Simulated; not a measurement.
# BH₃Br (doublet): wB97M-V, B2PLYP, RPA-PBE over a scan of the distance B1–H4 along a hydrogen transfer, cc-pVDZ

Aim: run BH₃Br (doublet) with these functionals over a scan of the distance B1–H4 along a hydrogen transfer, and hold them against the top wave-function level at the same points.

Computed with an electronic-structure code, Gaussian basis. Level: cc-pVDZ, all electrons in the functionals, frozen cores in the correlation of double hybrids and RPA.

To be run: wB97M-V, B2PLYP, RPA-PBE, at 1.110 Å; 1.194 Å; 1.245 Å; 1.296 Å; 1.348 Å; 1.399 Å; 1.451 Å; 1.502 Å; 1.554 Å.

16 further runs of the same task are left out: 9 for a known fault of the program, 1 for a mislabelled method, 6 that didn't finish.

## (1) The system

The geometry derives from fragments relaxed apart (PBE0/def2-TZVP) and kept rigid, so it is no stationary point. A hydrogen atom is moved between rigid fragments. No spin-orbit coupling is included. The filled d shell of Br may be among the frozen orbitals whatever the setting's name suggests; the logs give the count.

5 atoms, charge 0, spin multiplicity 2.

Atoms are counted from 1 here; the program's logs count them from 0.

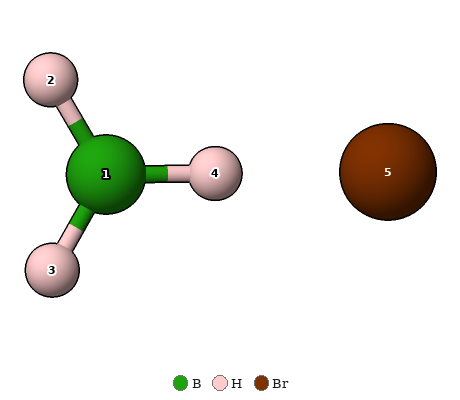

The geometry (boron green, hydrogen pink, bromine brown); atoms are numbered from 1 in the order of the file.

No dispersion term is added; wB97M-V holds VV10 nonlocal correlation.

The geometry shown and the zero of energy belong to the point 1.194 Å. The yardstick, UCCSDT(Q), and other wave-function levels (R restricted, U unrestricted, valence and pair active spaces) come from earlier runs.

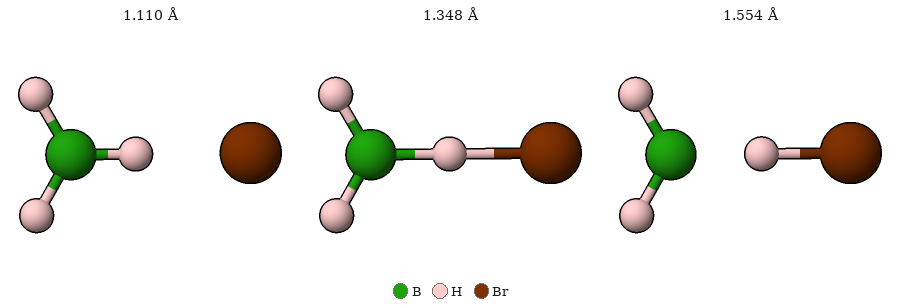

Three points of the scan; sticks are drawn by distance.

## (2) wB97M-V, 1.110 Å

Contents of in.yaml:

```yaml
crystal:
  periodic: [false, false, false]
  atoms:
    - {symbol: B, position_ang: [-2.627938, 0.000000, 0.000000]}
    - {symbol: H, position_ang: [-3.224671, 1.033571, 0.000000]}
    - {symbol: H, position_ang: [-3.224671, -1.033571, 0.000000]}
    - {symbol: H, position_ang: [-1.517938, 0.000000, 0.000000]}
    - {symbol: Br, position_ang: [0.456062, 0.000000, 0.000000]}
basis:
  gaussian: {orbitals: cc-pVDZ}
magnetization: {spin_polarized: true, initial_magnetization: 1}
hamiltonian: {xc: {name: wB97M-V}}
output: {forces: true, orbitals: {seedname: orbitals}}
```

Started as:

```bash
$ dft run in.yaml --threads 1 --pin off --events-out ev --progress --plain --max-ram 2393MiB
```

The log of the run:

```text
Functional definition: wB97M-V
  name "wB97M-V"
  cite "Mardirossian & Head-Gordon, J. Chem. Phys. 144, 214110 (2016) doi:10.1063/1.4952647"
  cite "Becke, J. Chem. Phys. 107, 8554 (1997) doi:10.1063/1.475007"
  cite "Vydrov & Van Voorhis, J. Chem. Phys. 133, 244103 (2010) doi:10.1063/1.3521275"
  # Of w^i u^j: cxij and so on, Table III.
  parameter omega = 0.3/bohr
  parameter cx = 0.15
  parameter cx01 = 1.007
  parameter cx10 = 0.259
  parameter css00 = 0.443
  parameter css04 = -1.437
  parameter css10 = -4.535
  parameter css20 = -3.390
  parameter css43 = 4.278
  parameter cos00 = 1.000
  parameter cos10 = 1.358
  parameter cos20 = 2.924
  parameter cos21 = -8.812
  parameter cos60 = -1.390
  parameter cos61 = 9.142
  parameter b = 6.0
  parameter c = 0.01
  gx(w, u) = 1 - cx + cx01*u + cx10*w
  gss(w, u) = css00 + css04*u^4 + css10*w + css20*w^2 + css43*w^4*u^3
  gos(w, u) = cos00 + cos10*w + (cos20 + cos21*u)*w^2 + (cos60 + cos61*u)*w^6
  exchange = spin_sum(e_x_unif_sr(omega)*gx(b97_w, b97_u_x)) + cx*exact_x_sr(omega) + exact_x_lr(omega)
  correlation = spin_sum(e_c_pw_mod_same_spin*gss(b97_w, b97_u_same))
      + integral(e_c_pw_mod_opposite_spin*gos(b97_w_opposite, b97_u_opposite)) + vv10(b, c)
574 factors; integrals over basis functions are off by at most 1.3e-3 eV
156 factors; integrals over basis functions are off by at most 1.1e-5 eV
mean field evaluation 1: about -70762.8001 eV, gradient 5.4e0 eV
mean field evaluation 2: about -70763.1513 eV, gradient 2.5e0 eV
mean field evaluation 4: about -70763.2316 eV, gradient 3.3e-1 eV
mean field evaluation 8: about -70763.2501 eV, gradient 1.8e-2 eV
mean field evaluation 16: about -70763.2501 eV, gradient 8.8e-5 eV
mean field -70763.25012115 eV, -2600.5014768985 hartree, gradient 1.7e-5 eV, S^2 0.752129; 2 other end points of the search recorded, 0 dependent functions left out
the calculation of the forces begins
reference -70763.25015432 eV, -2600.5014781174 hartree; 22, 21 occupied and 34, 35 virtual orbitals, 574 factors
Total energy: -70763.25015432 eV, -2600.5014781174 hartree
Atom 0 at    -2.627938     0.000000     0.000000 Å, force    -3.509373    -0.000000    -0.000000 eV/Å
Atom 1 at    -3.224671     1.033571     0.000000 Å, force     0.042482     0.161152     0.000000 eV/Å
Atom 2 at    -3.224671    -1.033571     0.000000 Å, force     0.042482    -0.161152     0.000000 eV/Å
Atom 3 at    -1.517938     0.000000     0.000000 Å, force     2.778356     0.000000     0.000000 eV/Å
Atom 4 at     0.456062     0.000000     0.000000 Å, force     0.646054     0.000000     0.000000 eV/Å
Dipole moment:    -0.245438    -0.000000     0.000000 e Å
```

Run time: 11 s. Hardware: 1 thread of Arm Neoverse V2, shared host.

From the report: ⟨S²⟩ of the determinant 0.752 (pure doublet: 0.75).

## (3) wB97M-V, 1.194 Å

Contents of in.yaml:

```yaml
crystal:
  periodic: [false, false, false]
  atoms:
    - {symbol: B, position_ang: [-2.628835, 0.000000, 0.000000]}
    - {symbol: H, position_ang: [-3.225569, 1.033571, 0.000000]}
    - {symbol: H, position_ang: [-3.225569, -1.033571, 0.000000]}
    - {symbol: H, position_ang: [-1.435370, 0.000000, 0.000000]}
    - {symbol: Br, position_ang: [0.455165, 0.000000, 0.000000]}
basis:
  gaussian: {orbitals: cc-pVDZ}
magnetization: {spin_polarized: true, initial_magnetization: 1}
hamiltonian: {xc: {name: wB97M-V}}
output: {orbitals: {seedname: orbitals}}
```

Launched as before.

The log of the run, shortened:

```text
Functional definition: wB97M-V
  name "wB97M-V"
  cite "Mardirossian & Head-Gordon, J. Chem. Phys. 144, 214110 (2016) doi:10.1063/1.4952647"
  cite "Becke, J. Chem. Phys. 107, 8554 (1997) doi:10.1063/1.475007"
  cite "Vydrov & Van Voorhis, J. Chem. Phys. 133, 244103 (2010) doi:10.1063/1.3521275"
  # Of w^i u^j: cxij and so on, Table III.
[...]
  gx(w, u) = 1 - cx + cx01*u + cx10*w
[...]
575 factors; integrals over basis functions are off by at most 1.7e-3 eV
156 factors; integrals over basis functions are off by at most 1.1e-5 eV
[...]
mean field -70763.37531884 eV, -2600.5060778288 hartree, gradient 3.4e-5 eV, S^2 0.752625; 2 other end points of the search recorded, 0 dependent functions left out
reference -70763.37535203 eV, -2600.5060790484 hartree; 22, 21 occupied and 34, 35 virtual orbitals, 575 factors
Total energy: -70763.37535203 eV, -2600.5060790484 hartree
```

It took 9 s on 1 thread of Arm Neoverse V2, shared host.

From the report: ⟨S²⟩ of the determinant 0.753 (pure doublet: 0.75).

## (4) wB97M-V, 1.245 Å

Contents of in.yaml:

```yaml
crystal:
  periodic: [false, false, false]
  atoms:
    - {symbol: B, position_ang: [-2.629390, 0.000000, 0.000000]}
    - {symbol: H, position_ang: [-3.226123, 1.033571, 0.000000]}
    - {symbol: H, position_ang: [-3.226123, -1.033571, 0.000000]}
    - {symbol: H, position_ang: [-1.384390, 0.000000, 0.000000]}
    - {symbol: Br, position_ang: [0.454610, 0.000000, 0.000000]}
basis:
  gaussian: {orbitals: cc-pVDZ}
magnetization: {spin_polarized: true, initial_magnetization: 1}
hamiltonian: {xc: {name: wB97M-V}}
output: {forces: true, orbitals: {seedname: orbitals}}
```

Launched as before.

The log of the run:

```text
Functional definition: wB97M-V
  name "wB97M-V"
  cite "Mardirossian & Head-Gordon, J. Chem. Phys. 144, 214110 (2016) doi:10.1063/1.4952647"
  cite "Becke, J. Chem. Phys. 107, 8554 (1997) doi:10.1063/1.475007"
  cite "Vydrov & Van Voorhis, J. Chem. Phys. 133, 244103 (2010) doi:10.1063/1.3521275"
  # Of w^i u^j: cxij and so on, Table III.
  parameter omega = 0.3/bohr
  parameter cx = 0.15
  parameter cx01 = 1.007
  parameter cx10 = 0.259
  parameter css00 = 0.443
  parameter css04 = -1.437
  parameter css10 = -4.535
  parameter css20 = -3.390
  parameter css43 = 4.278
  parameter cos00 = 1.000
  parameter cos10 = 1.358
  parameter cos20 = 2.924
  parameter cos21 = -8.812
  parameter cos60 = -1.390
  parameter cos61 = 9.142
  parameter b = 6.0
  parameter c = 0.01
  gx(w, u) = 1 - cx + cx01*u + cx10*w
  gss(w, u) = css00 + css04*u^4 + css10*w + css20*w^2 + css43*w^4*u^3
  gos(w, u) = cos00 + cos10*w + (cos20 + cos21*u)*w^2 + (cos60 + cos61*u)*w^6
  exchange = spin_sum(e_x_unif_sr(omega)*gx(b97_w, b97_u_x)) + cx*exact_x_sr(omega) + exact_x_lr(omega)
  correlation = spin_sum(e_c_pw_mod_same_spin*gss(b97_w, b97_u_same))
      + integral(e_c_pw_mod_opposite_spin*gos(b97_w_opposite, b97_u_opposite)) + vv10(b, c)
576 factors; integrals over basis functions are off by at most 1.8e-3 eV
156 factors; integrals over basis functions are off by at most 1.1e-5 eV
mean field evaluation 1: about -70762.8718 eV, gradient 6.0e0 eV
mean field evaluation 2: about -70763.2472 eV, gradient 3.4e0 eV
mean field evaluation 4: about -70763.3521 eV, gradient 3.6e-1 eV
mean field evaluation 8: about -70763.3707 eV, gradient 2.2e-2 eV
mean field evaluation 16: about -70763.3707 eV, gradient 2.3e-5 eV
mean field -70763.37067049 eV, -2600.5059070051 hartree, gradient 2.3e-5 eV, S^2 0.753072; 2 other end points of the search recorded, 0 dependent functions left out
the calculation of the forces begins
reference -70763.37070370 eV, -2600.5059082254 hartree; 22, 21 occupied and 34, 35 virtual orbitals, 576 factors
Total energy: -70763.37070370 eV, -2600.5059082254 hartree
Atom 0 at    -2.629390     0.000000     0.000000 Å, force    -0.513968    -0.000000    -0.000000 eV/Å
Atom 1 at    -3.226123     1.033571     0.000000 Å, force     0.154411     0.208795     0.000000 eV/Å
Atom 2 at    -3.226123    -1.033571     0.000000 Å, force     0.154411    -0.208795     0.000000 eV/Å
Atom 3 at    -1.384390     0.000000     0.000000 Å, force    -0.535812     0.000000     0.000000 eV/Å
Atom 4 at     0.454610     0.000000     0.000000 Å, force     0.740958     0.000000    -0.000000 eV/Å
Dipole moment:    -0.370583    -0.000000    -0.000000 e Å
```

Run time: 10 s. Hardware: 1 thread of Arm Neoverse V2, shared host.

From the report: ⟨S²⟩ of the determinant 0.753 (pure doublet: 0.75).

From 1.194 Å: +0.005 eV.

## (5) wB97M-V, 1.296 Å

Contents of in.yaml:

```yaml
crystal:
  periodic: [false, false, false]
  atoms:
    - {symbol: B, position_ang: [-2.629938, 0.000000, 0.000000]}
    - {symbol: H, position_ang: [-3.226671, 1.033571, 0.000000]}
    - {symbol: H, position_ang: [-3.226671, -1.033571, 0.000000]}
    - {symbol: H, position_ang: [-1.333938, 0.000000, 0.000000]}
    - {symbol: Br, position_ang: [0.454062, 0.000000, 0.000000]}
basis:
  gaussian: {orbitals: cc-pVDZ}
magnetization: {spin_polarized: true, initial_magnetization: 1}
hamiltonian: {xc: {name: wB97M-V}}
output: {orbitals: {seedname: orbitals}}
```

The command is unchanged.

The log of the run, shortened:

```text
Functional definition: wB97M-V
  name "wB97M-V"
  cite "Mardirossian & Head-Gordon, J. Chem. Phys. 144, 214110 (2016) doi:10.1063/1.4952647"
  cite "Becke, J. Chem. Phys. 107, 8554 (1997) doi:10.1063/1.475007"
  cite "Vydrov & Van Voorhis, J. Chem. Phys. 133, 244103 (2010) doi:10.1063/1.3521275"
  # Of w^i u^j: cxij and so on, Table III.
[...]
  gx(w, u) = 1 - cx + cx01*u + cx10*w
[...]
576 factors; integrals over basis functions are off by at most 1.9e-3 eV
156 factors; integrals over basis functions are off by at most 1.1e-5 eV
[...]
mean field -70763.32611859 eV, -2600.5042697531 hartree, gradient 2.4e-5 eV, S^2 0.753613; 2 other end points of the search recorded, 0 dependent functions left out
reference -70763.32615182 eV, -2600.5042709742 hartree; 22, 21 occupied and 34, 35 virtual orbitals, 576 factors
Total energy: -70763.32615182 eV, -2600.5042709742 hartree
```

Wall time 8.5 s (1 thread of Arm Neoverse V2, shared host).

From the report: ⟨S²⟩ of the determinant 0.754 (pure doublet: 0.75).

From 1.194 Å: +0.049 eV.

## (6) wB97M-V, 1.348 Å

Contents of in.yaml:

```yaml
crystal:
  periodic: [false, false, false]
  atoms:
    - {symbol: B, position_ang: [-2.630497, 0.000000, 0.000000]}
    - {symbol: H, position_ang: [-3.227230, 1.033571, 0.000000]}
    - {symbol: H, position_ang: [-3.227230, -1.033571, 0.000000]}
    - {symbol: H, position_ang: [-1.282497, 0.000000, 0.000000]}
    - {symbol: Br, position_ang: [0.453503, 0.000000, 0.000000]}
basis:
  gaussian: {orbitals: cc-pVDZ}
magnetization: {spin_polarized: true, initial_magnetization: 1}
hamiltonian: {xc: {name: wB97M-V}}
output: {forces: true, orbitals: {seedname: orbitals}}
```

Same command.

The log of the run:

```text
Functional definition: wB97M-V
  name "wB97M-V"
  cite "Mardirossian & Head-Gordon, J. Chem. Phys. 144, 214110 (2016) doi:10.1063/1.4952647"
  cite "Becke, J. Chem. Phys. 107, 8554 (1997) doi:10.1063/1.475007"
  cite "Vydrov & Van Voorhis, J. Chem. Phys. 133, 244103 (2010) doi:10.1063/1.3521275"
  # Of w^i u^j: cxij and so on, Table III.
  parameter omega = 0.3/bohr
  parameter cx = 0.15
  parameter cx01 = 1.007
  parameter cx10 = 0.259
  parameter css00 = 0.443
  parameter css04 = -1.437
  parameter css10 = -4.535
  parameter css20 = -3.390
  parameter css43 = 4.278
  parameter cos00 = 1.000
  parameter cos10 = 1.358
  parameter cos20 = 2.924
  parameter cos21 = -8.812
  parameter cos60 = -1.390
  parameter cos61 = 9.142
  parameter b = 6.0
  parameter c = 0.01
  gx(w, u) = 1 - cx + cx01*u + cx10*w
  gss(w, u) = css00 + css04*u^4 + css10*w + css20*w^2 + css43*w^4*u^3
  gos(w, u) = cos00 + cos10*w + (cos20 + cos21*u)*w^2 + (cos60 + cos61*u)*w^6
  exchange = spin_sum(e_x_unif_sr(omega)*gx(b97_w, b97_u_x)) + cx*exact_x_sr(omega) + exact_x_lr(omega)
  correlation = spin_sum(e_c_pw_mod_same_spin*gss(b97_w, b97_u_same))
      + integral(e_c_pw_mod_opposite_spin*gos(b97_w_opposite, b97_u_opposite)) + vv10(b, c)
576 factors; integrals over basis functions are off by at most 1.9e-3 eV
156 factors; integrals over basis functions are off by at most 1.3e-5 eV
mean field evaluation 1: about -70762.7611 eV, gradient 6.5e0 eV
mean field evaluation 2: about -70763.1259 eV, gradient 3.8e0 eV
mean field evaluation 4: about -70763.2374 eV, gradient 3.4e-1 eV
mean field evaluation 8: about -70763.2547 eV, gradient 3.1e-2 eV
mean field evaluation 16: about -70763.2547 eV, gradient 2.6e-5 eV
mean field -70763.25474965 eV, -2600.5016469930 hartree, gradient 2.6e-5 eV, S^2 0.754209; 2 other end points of the search recorded, 0 dependent functions left out
the calculation of the forces begins
reference -70763.25478290 eV, -2600.5016482147 hartree; 22, 21 occupied and 34, 35 virtual orbitals, 576 factors
Total energy: -70763.25478290 eV, -2600.5016482147 hartree
Atom 0 at    -2.630497     0.000000     0.000000 Å, force     0.298492     0.000000    -0.000000 eV/Å
Atom 1 at    -3.227230     1.033571     0.000000 Å, force     0.231748     0.250966    -0.000000 eV/Å
Atom 2 at    -3.227230    -1.033571     0.000000 Å, force     0.231748    -0.250966     0.000000 eV/Å
Atom 3 at    -1.282497     0.000000     0.000000 Å, force    -1.540485    -0.000000    -0.000000 eV/Å
Atom 4 at     0.453503     0.000000     0.000000 Å, force     0.778498    -0.000000    -0.000000 eV/Å
Dipole moment:    -0.456953     0.000000    -0.000000 e Å
```

It took 9 s on 1 thread of Arm Neoverse V2, shared host.

From the report: ⟨S²⟩ of the determinant 0.754 (pure doublet: 0.75).

From 1.194 Å: +0.121 eV.

## (7) wB97M-V, 1.399 Å

Contents of in.yaml:

```yaml
crystal:
  periodic: [false, false, false]
  atoms:
    - {symbol: B, position_ang: [-2.631046, 0.000000, 0.000000]}
    - {symbol: H, position_ang: [-3.227779, 1.033571, 0.000000]}
    - {symbol: H, position_ang: [-3.227779, -1.033571, 0.000000]}
    - {symbol: H, position_ang: [-1.232046, 0.000000, 0.000000]}
    - {symbol: Br, position_ang: [0.452954, 0.000000, 0.000000]}
basis:
  gaussian: {orbitals: cc-pVDZ}
magnetization: {spin_polarized: true, initial_magnetization: 1}
hamiltonian: {xc: {name: wB97M-V}}
output: {orbitals: {seedname: orbitals}}
```

The command is unchanged.

The log of the run, shortened:

```text
Functional definition: wB97M-V
  name "wB97M-V"
  cite "Mardirossian & Head-Gordon, J. Chem. Phys. 144, 214110 (2016) doi:10.1063/1.4952647"
  cite "Becke, J. Chem. Phys. 107, 8554 (1997) doi:10.1063/1.475007"
  cite "Vydrov & Van Voorhis, J. Chem. Phys. 133, 244103 (2010) doi:10.1063/1.3521275"
  # Of w^i u^j: cxij and so on, Table III.
[...]
  gx(w, u) = 1 - cx + cx01*u + cx10*w
[...]
576 factors; integrals over basis functions are off by at most 1.8e-3 eV
156 factors; integrals over basis functions are off by at most 1.2e-5 eV
[...]
mean field -70763.17129176 eV, -2600.4985799721 hartree, gradient 2.6e-5 eV, S^2 0.754727; 0 other end points of the search recorded, 0 dependent functions left out
reference -70763.17132503 eV, -2600.4985811944 hartree; 22, 21 occupied and 34, 35 virtual orbitals, 576 factors
Total energy: -70763.17132503 eV, -2600.4985811944 hartree
```

Wall time 7.5 s (1 thread of Arm Neoverse V2, shared host).

From the report: ⟨S²⟩ of the determinant 0.755 (pure doublet: 0.75).

From 1.194 Å: +0.204 eV.

## (8) wB97M-V, 1.451 Å

Contents of in.yaml:

```yaml
crystal:
  periodic: [false, false, false]
  atoms:
    - {symbol: B, position_ang: [-2.631605, 0.000000, 0.000000]}
    - {symbol: H, position_ang: [-3.228338, 1.033571, 0.000000]}
    - {symbol: H, position_ang: [-3.228338, -1.033571, 0.000000]}
    - {symbol: H, position_ang: [-1.180605, 0.000000, 0.000000]}
    - {symbol: Br, position_ang: [0.452395, 0.000000, 0.000000]}
basis:
  gaussian: {orbitals: cc-pVDZ}
magnetization: {spin_polarized: true, initial_magnetization: 1}
hamiltonian: {xc: {name: wB97M-V}}
output: {orbitals: {seedname: orbitals}}
```

Same command.

The log of the run, shortened:

```text
Functional definition: wB97M-V
  name "wB97M-V"
  cite "Mardirossian & Head-Gordon, J. Chem. Phys. 144, 214110 (2016) doi:10.1063/1.4952647"
  cite "Becke, J. Chem. Phys. 107, 8554 (1997) doi:10.1063/1.475007"
  cite "Vydrov & Van Voorhis, J. Chem. Phys. 133, 244103 (2010) doi:10.1063/1.3521275"
  # Of w^i u^j: cxij and so on, Table III.
[...]
  gx(w, u) = 1 - cx + cx01*u + cx10*w
[...]
576 factors; integrals over basis functions are off by at most 1.6e-3 eV
156 factors; integrals over basis functions are off by at most 1.2e-5 eV
[...]
mean field -70763.08165488 eV, -2600.4952858775 hartree, gradient 2.7e-5 eV, S^2 0.755038; 0 other end points of the search recorded, 0 dependent functions left out
reference -70763.08168816 eV, -2600.4952871003 hartree; 22, 21 occupied and 34, 35 virtual orbitals, 576 factors
Total energy: -70763.08168816 eV, -2600.4952871003 hartree
```

It took 8 s on 1 thread of Arm Neoverse V2, shared host.

From the report: ⟨S²⟩ of the determinant 0.755 (pure doublet: 0.75).

From 1.194 Å: +0.294 eV.

## (9) wB97M-V, 1.502 Å

Contents of in.yaml:

```yaml
crystal:
  periodic: [false, false, false]
  atoms:
    - {symbol: B, position_ang: [-2.632153, 0.000000, 0.000000]}
    - {symbol: H, position_ang: [-3.228886, 1.033571, 0.000000]}
    - {symbol: H, position_ang: [-3.228886, -1.033571, 0.000000]}
    - {symbol: H, position_ang: [-1.130153, 0.000000, 0.000000]}
    - {symbol: Br, position_ang: [0.451847, 0.000000, 0.000000]}
basis:
  gaussian: {orbitals: cc-pVDZ}
magnetization: {spin_polarized: true, initial_magnetization: 1}
hamiltonian: {xc: {name: wB97M-V}}
output: {orbitals: {seedname: orbitals}}
```

Launched as before.

The log of the run, shortened:

```text
Functional definition: wB97M-V
  name "wB97M-V"
  cite "Mardirossian & Head-Gordon, J. Chem. Phys. 144, 214110 (2016) doi:10.1063/1.4952647"
  cite "Becke, J. Chem. Phys. 107, 8554 (1997) doi:10.1063/1.475007"
  cite "Vydrov & Van Voorhis, J. Chem. Phys. 133, 244103 (2010) doi:10.1063/1.3521275"
  # Of w^i u^j: cxij and so on, Table III.
[...]
  gx(w, u) = 1 - cx + cx01*u + cx10*w
[...]
576 factors; integrals over basis functions are off by at most 1.4e-3 eV
156 factors; integrals over basis functions are off by at most 1.2e-5 eV
[...]
mean field -70762.99426304 eV, -2600.4920742866 hartree, gradient 2.7e-5 eV, S^2 0.755004; 0 other end points of the search recorded, 0 dependent functions left out
reference -70762.99429633 eV, -2600.4920755098 hartree; 22, 21 occupied and 34, 35 virtual orbitals, 576 factors
Total energy: -70762.99429633 eV, -2600.4920755098 hartree
```

It took 7.5 s on 1 thread of Arm Neoverse V2, shared host.

From the report: ⟨S²⟩ of the determinant 0.755 (pure doublet: 0.75).

From 1.194 Å: +0.381 eV.

[end of part 1 of 3]
